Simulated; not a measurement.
Run report: C$_{3}$H$_{11}$MoN$_{3}$O, single-point calculation

- system: C$_{3}$H$_{11}$MoN$_{3}$O
- method: RKS PBE/def2-mTZVP

Some settings of this run were made unusual or wrong on purpose. The geometry comes from this level: PBE0-D4/def2-TZVP.

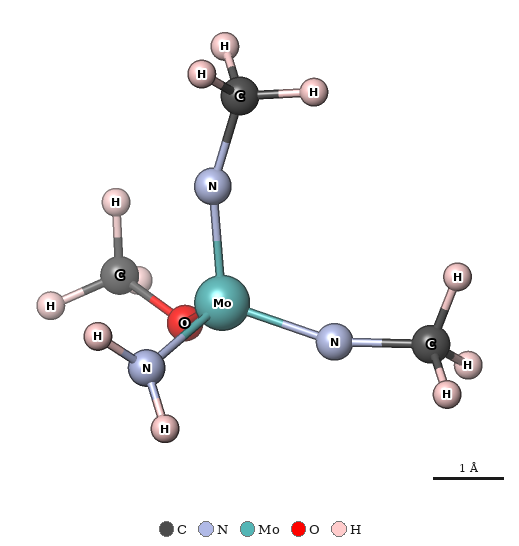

**Figure 1.** The structure as given in the input (ball-and-stick view, seen at a tilt). Sticks mark near contacts. Bond lengths as drawn: C–H 1.10 Å, C–N 1.42 Å, C–O 1.40 Å, H–N 1.01 Å, Mo–N 1.73 to 1.95 Å and Mo–O 1.90 Å.

Input file:
```yaml
crystal:
  periodic: [false, false, false]
  atoms:
    - {symbol: C, position_ang: [1.125216, -0.942779, -2.644794]}
    - {symbol: N, position_ang: [1.031111, -0.722064, -1.248519]}
    - {symbol: Mo, position_ang: [0.531994, -0.109414, 0.291544]}
    - {symbol: N, position_ang: [2.063369, 0.796159, 1.096427]}
    - {symbol: N, position_ang: [-0.717360, 1.081604, 0.134583]}
    - {symbol: C, position_ang: [-1.655862, 1.942238, -0.490864]}
    - {symbol: O, position_ang: [-0.121214, -1.566002, 1.315877]}
    - {symbol: C, position_ang: [-1.064619, -1.568306, 2.349156]}
    - {symbol: H, position_ang: [2.142987, -0.736601, -2.995925]}
    - {symbol: H, position_ang: [0.437520, -0.301070, -3.207197]}
    - {symbol: H, position_ang: [0.894500, -1.986591, -2.886850]}
    - {symbol: H, position_ang: [3.017522, 0.610398, 0.829383]}
    - {symbol: H, position_ang: [1.990453, 1.681750, 1.572046]}
    - {symbol: H, position_ang: [-2.672436, 1.717518, -0.149270]}
    - {symbol: H, position_ang: [-1.632719, 1.848936, -1.582245]}
    - {symbol: H, position_ang: [-1.443917, 2.986454, -0.233783]}
    - {symbol: H, position_ang: [-0.579630, -1.399761, 3.318241]}
    - {symbol: H, position_ang: [-1.561926, -2.543700, 2.381563]}
    - {symbol: H, position_ang: [-1.826890, -0.792867, 2.207126]}
basis:
  gaussian: {orbitals: def2-mTZVP, final_grid: {core_spheres: 1, valence_spheres: 1, degree: 5}}
hamiltonian: {xc: {name: PBE}}
scf: {lower_state_search: light}
output: {forces: true}
```

Run on 4 CPU threads, shared host.

Command:
```bash
dft run in.yaml --threads 4 --pin off --events-out ev --progress --plain --max-ram 66560MiB --backend cpu
```

The program's output:
```
Functional definition: PBE
  name "PBE"
  cite "Perdew, Burke & Ernzerhof, Phys. Rev. Lett. 77, 3865 (1996) doi:10.1103/PhysRevLett.77.3865"
  parent pbe
  parameter kappa = 0.804
  parameter beta = 0.06672455060314922
  exchange = pbe_x(kappa = kappa, mu = beta*pi^2/3)
  correlation = pbe_c(beta = beta)
1897 factors; their error is unknown
mean field evaluation 1: about -11616.0496 eV, gradient 1.5e2 eV
mean field evaluation 2: about -11346.8573 eV, gradient 3.6e2 eV
mean field evaluation 4: about -11641.8429 eV, gradient 9.2e1 eV
mean field evaluation 8: about -11657.9171 eV, gradient 7.6e0 eV
mean field evaluation 16: about -11625.9461 eV, gradient 1.9e0 eV
mean field -11625.95593687 eV, -427.2460003239 hartree, gradient 4.8e-5 eV, S^2 0.000000; 0 other end points of the search recorded, 0 dependent functions left out
the calculation of the forces begins
reference -11625.95637991 eV, -427.2460166055 hartree; 36, 36 occupied and 168, 168 virtual orbitals, 1897 factors
Total energy: -11625.95637991 eV, -427.2460166055 hartree
Atom 0 at     1.125216    -0.942779    -2.644794 Å, force    -1.627502    -1.345778     7.091589 eV/Å
Atom 1 at     1.031111    -0.722064    -1.248519 Å, force    -2.551011     0.878159    -2.643770 eV/Å
Atom 2 at     0.531994    -0.109414     0.291544 Å, force    28.199227   -18.330309     5.186425 eV/Å
Atom 3 at     2.063369     0.796159     1.096427 Å, force    -8.552510     2.164057    -6.367061 eV/Å
Atom 4 at    -0.717360     1.081604     0.134583 Å, force   -23.336492    18.427166    -5.917986 eV/Å
Atom 5 at    -1.655862     1.942238    -0.490864 Å, force     6.802240    -1.166318     1.833113 eV/Å
Atom 6 at    -0.121214    -1.566002     1.315877 Å, force    -0.781198     4.366220    -3.318306 eV/Å
Atom 7 at    -1.064619    -1.568306     2.349156 Å, force     1.978592    -1.008959     0.567144 eV/Å
Atom 8 at     2.142987    -0.736601    -2.995925 Å, force    -1.638638    -0.524703     0.648563 eV/Å
Atom 9 at     0.437520    -0.301070    -3.207197 Å, force     1.907386    -2.293000     1.362086 eV/Å
Atom 10 at     0.894500    -1.986591    -2.886850 Å, force    -0.059607     5.308635     1.270739 eV/Å
Atom 11 at     3.017522     0.610398     0.829383 Å, force    -3.410144     0.237014     1.914580 eV/Å
Atom 12 at     1.990453     1.681750     1.572046 Å, force     0.040634    -4.735442    -0.741512 eV/Å
Atom 13 at    -2.672436     1.717518    -0.149270 Å, force     1.660186     1.042075    -0.408433 eV/Å
Atom 14 at    -1.632719     1.848936    -1.582245 Å, force     0.279013     0.563254     4.862168 eV/Å
Atom 15 at    -1.443917     2.986454    -0.233783 Å, force    -0.125704    -6.243995    -1.037392 eV/Å
Atom 16 at    -0.579630    -1.399761     3.318241 Å, force    -1.108885    -0.045852    -4.037034 eV/Å
Atom 17 at    -1.561926    -2.543700     2.381563 Å, force     1.438577     3.131169    -0.252623 eV/Å
Atom 18 at    -1.826890    -0.792867     2.207126 Å, force     0.885836    -0.423391    -0.012291 eV/Å
Dipole moment:    -0.257540     0.398004    -0.491898 e Å
```

What the run reported:

| quantity | value |
| --- | --- |
| outcome | converged |
| total energy | −11625.9564 eV |
| SCF solution under orbital rotations | stable |
| largest force (length of the vector) | 34.031 eV/Å |
| dipole moment | 3.28 D |
| wall time | 5 s (CPU time 10 s) |
| peak memory | 0.63 GiB |

A setting was made wrong on purpose: grid. The run converged all the same; its numbers are those of the faulty input and shouldn't be used.

Hardware used: 4 threads of AMD EPYC 7R13. The machine was shared, and the program was a development build.
